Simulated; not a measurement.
# The band structure of WS₂

Tungstenite (WS₂) (space group P6₃/mmc, No. 194), a = 3.153 Å and c = 12.323 Å. The bands below were calculated with the PBEsol functional (a plane-wave cutoff of 420 eV and 12 × 12 × 4 k-points). Dots are the computed points. Zero is the top of the valence band.

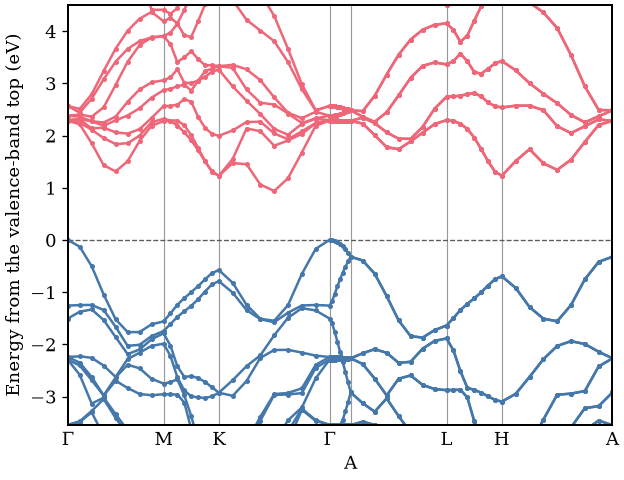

Along this path the valence-band top lies at Γ and the conduction-band bottom between K and Γ (about 50 % of the way from K). That makes an indirect gap of 0.94 eV. Vertical transitions start at 1.81 eV, at K. Gaps from PBEsol tend to fall short of measured ones, often by a third or more. No spin–orbit coupling is included, which for W changes the bands noticeably.

| point | highest filled (eV) | lowest empty (eV) | difference (eV) |
| --- | --- | --- | --- |
| Γ | 0.00 | 2.29 | 2.29 |
| M | −1.56 | 2.27 | 3.84 |
| K | −0.58 | 1.23 | 1.81 |
| A | −0.32 | 2.28 | 2.60 |
| L | −1.64 | 2.29 | 3.94 |
| H | −0.70 | 1.23 | 1.93 |

What the underlying runs cost (PBEsol, WS2, 6 atoms, k-mesh 12×12×4, cutoff 420 eV), all on 4 threads of Arm Neoverse N1, shared host:

| run | dense mesh | wall time |
| --- | --- | --- |
| relaxation of atoms | – | 23 s |
| SCF, dense-mesh levels and bands, from a saved state | 18×18×4 | 14 s |
